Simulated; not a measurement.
# Monte Carlo simulation of the spins in Gd₂SO₂

Gd₂SO₂ (space group P3̄m1, No. 164), a = 3.851 Å and c = 6.664 Å. Classical Heisenberg spins (512 of them), simulated by Monte Carlo with exchange couplings computed with PBEsol with a Hubbard term (U − J = 6.0 eV on Gd, a chosen value on which the result depends).

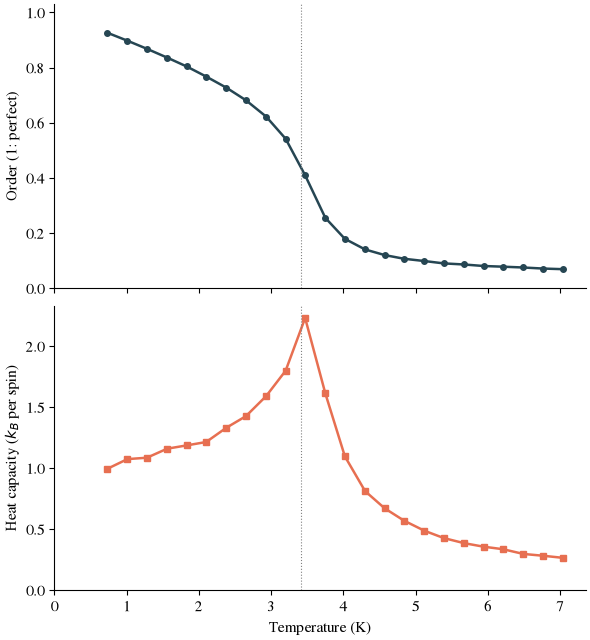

The heat capacity peaks near 3.4 K, where the antiferromagnetic order breaks down; the grid of temperatures makes this uncertain by some 0.3 K. Mean-field theory with the same couplings puts the transition at 6.1 K, about 80 % higher, because it leaves out the fluctuations of neighbouring spins. Couplings and temperature belong to the order that was computed; the real material may order differently. Above the peak a little order remains because the simulated piece of crystal is finite, and the scatter of the points is statistical. Towards low temperature the heat capacity tends to one k_B per spin, not to zero: the spins are classical vectors.

Run time: 2.4 min on 4 threads of Arm Neoverse V2, shared host (SCF, exchange couplings and bands, from a saved state, PBEsol+U, spin-polarised, Gd2SO2, 5 atoms, k-mesh 8×8×4, cutoff 420 eV). The earlier runs whose files it reads are not counted.
